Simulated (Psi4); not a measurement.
# H2S (hydrogen sulfide): EOM-CC2/def2-TZVPD (sweep point 2)

We compute the vertical excitations of H2S (hydrogen sulfide). 

Program for the calculation: Psi4 1.11.

1 further run of the same task is left out (set aside as unsound or not needed).

**What is known from experiment.**

For the gas, Raman spectroscopy puts the symmetric stretch ν₁ at 2602 cm⁻¹ at room temperature, in a natural fluid inclusion that also holds CH₄, CO₂ and N₂ [3]. Infrared absorption of H₂S diluted in SF₆ has its characteristic peak at 2625 cm⁻¹ [2]. The first is assigned to ν₁ but lies roughly 10 cm⁻¹ below the value of the isolated molecule, as expected for a dense gas mixture. The second is a maximum within the rotational structure, not a band origin, and does not separate the symmetric from the antisymmetric stretch.

In ice at 10 K, H₂S formed from SO₂ and H atoms absorbs at 2559 cm⁻¹ [1]. A small band at 1860 cm⁻¹ in the deuterium experiment is assigned to the D–S stretch of solid D₂S [1]. Both belong to molecules with neighbours, which lower the stretching frequency, so the gas values suit a free-molecule calculation better. Harmonic S–H frequencies should be expected roughly 4% above the measured fundamentals.

Photofragment excitation of jet-cooled H₂S in argon gives a single rovibronic line, 0₀₀–1₁₀ (upper–lower), at 71877.7 cm⁻¹, and a feature dominated by 1₁₀–0₀₀ at 71916.5 cm⁻¹ [4]. The rotationless band origin lies between them. These lines test energy differences between specific levels, not a vertical excitation energy.

Sources

[1] "Chemical pathways of SO2 with hydrogen atoms on interstellar ice analogues" (2024, arXiv:2411.09129)
[2] "Electrochemical and Infrared Absorption Spectroscopy Detection of SF6 Decomposition Products" (2017, doi:10.3390/s17112627)
[3] "Phase transitions in natural C-O-H-N-S fluid inclusions - implications for gas mixtures and the behavior of solid H2S at low temperatures" (2021, doi:10.1038/s41467-021-27269-6)
[4] "Rotational and nuclear-spin level dependent photodissociation dynamics of H2S" (2021, doi:10.1038/s41467-021-24782-6)

This is context; the session makes no direct comparison.

**1. The structure to begin with**

H2S: 3 atoms, total charge 0, spin state singlet. As SMILES, `S`. The coordinates come from a PBE0-D4/def2-TZVP relaxation.

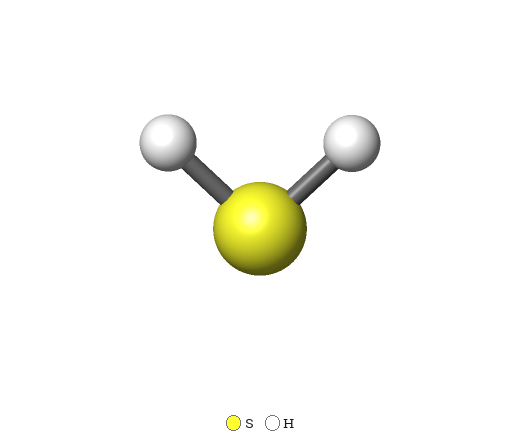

The structure, seen from a chosen angle (sulfur yellow, hydrogen white).

**2. The excited states at EOM-CC2/def2-TZVPD (sweep point 2)**

input.dat reads:

```
memory 1600 mb

molecule geom {
  0 1
  S      0.495500    -0.280600     0.243900
  H      0.097900     0.997700     0.162400
  H     -0.593400    -0.717100    -0.406300
  units angstrom
  symmetry c1
}

set basis def2-TZVPD
set puream true
set scf_type pk
set num_frozen_docc 5
set roots_per_irrep [2]

result = energy("eom-cc2")
```

The run is started by

```sh
$ psi4 input.dat output.dat -n 1
```

output.dat:

```text
[...]
  Running in c1 symmetry.
[...]
  Nuclear repulsion =   12.899079478906824
[...]
  Multiplicity = 1
[...]
  Nalpha       = 9
  Nbeta        = 9
[...]
    Number of basis functions: 64
[...]
   @RHF iter   1:  -398.67200336562905   -2.49915e-01   3.98858e-03 DIIS/ADIIS
[...]
   @RHF iter  10:  -398.70754350604773   -4.43379e-12   4.82647e-09 DIIS
[...]
    Orbital Energies [Eh]
    ---------------------
    Doubly Occupied:
       1A    -91.964067     2A     -8.968952     3A     -6.650370
       4A     -6.649707     5A     -6.648699     6A     -0.980781
       7A     -0.589713     8A     -0.501820     9A     -0.385004
[...]
  @RHF Final Energy:  -398.70754350604773
   => Energetics <=
    Nuclear Repulsion Energy =             12.8990794789068239
    One-Electron Energy =                -576.5350178399476135
    Two-Electron Energy =                 164.9283948549930585
    Total Energy =                       -398.7075435060477275
[...]
 Multipole Moments:
 ------------------------------------------------------------------------------------
     Multipole            Electronic (a.u.)      Nuclear  (a.u.)        Total (a.u.)
 ------------------------------------------------------------------------------------
 L = 1.  Multiply by 2.5417464519 to convert [e a0] to [Debye]
 Dipole X            :          1.0817298           -1.4581145           -0.3763847
 Dipole Y            :         -0.5526984            0.7450325            0.1923340
 Dipole Z            :          0.0000000            0.0000000            0.0000000
 Magnitude           :                                                    0.4226793
[...]
      * MP2 total energy                      = -398.891061641314877
[...]
                     Excitation Energy              Total Energy
[...]
```

Wall time 5.7 s (1 thread of Intel Xeon Platinum 8488C (Sapphire Rapids), shared host); peak memory 0.33 GiB.

The roots found:

```tsv
excited state	energy (eV)
1	6.283
2	6.445
```

**3. Outcome**

At EOM-CC2/def2-TZVPD (sweep point 2), 5 core orbitals frozen:

```
                             quantity          value
    ground-state or mean-field energy  -398.89220 Eh
  HOMO energy (Hartree–Fock orbitals)      -10.48 eV
  LUMO energy (Hartree–Fock orbitals)        1.81 eV
HOMO–LUMO gap (Hartree–Fock orbitals)       12.28 eV
                        T1 diagnostic          0.010
             lowest excitation energy        6.28 eV
```
